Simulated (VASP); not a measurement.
# Which band structure is which?

CdS and CdSe in one structure type (P6₃mc), both calculated in VASP with the r²SCAN functional and spin–orbit coupling. They differ in one element alone, S and Se, which stand in one column of the periodic table. Each panel has its zero at its own valence-band top.

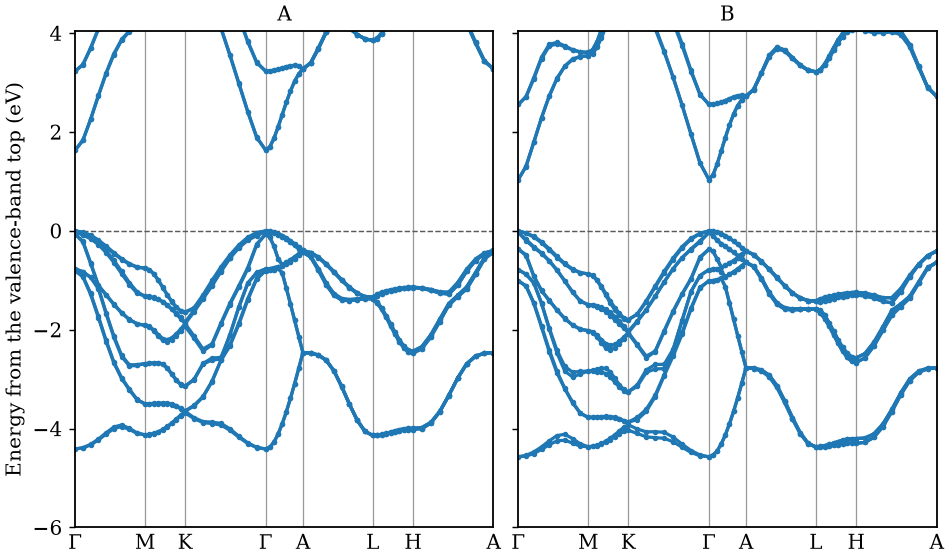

**Which panel shows which compound? The gap falls down the column in these runs.**

A is CdS and B is CdSe.

| compound | a (Å) | gap on the path (eV) | kind | valence top | conduction bottom |
| --- | --- | --- | --- | --- | --- |
| CdS | 4.15 | 1.63 | direct | Γ | Γ |
| CdSe | 4.30 | 1.04 | direct | Γ | Γ |

Both gaps are direct on this path. Spin–orbit coupling is included.

Run times and hardware (VASP, SCF and bands, r2SCAN, spin-orbit, 4 atoms, k-mesh 6×6×4, cutoff 350 eV), on shared hosts:

| formula | hardware | wall time |
| --- | --- | --- |
| CdS | 4 MPI ranks of AMD EPYC 7R43 (Zen 3) | 15 min |
| CdSe | 8 MPI ranks of Intel Xeon Platinum 8259CL at 2.50GHz (Skylake/Cascade Lake) | 5.3 min |
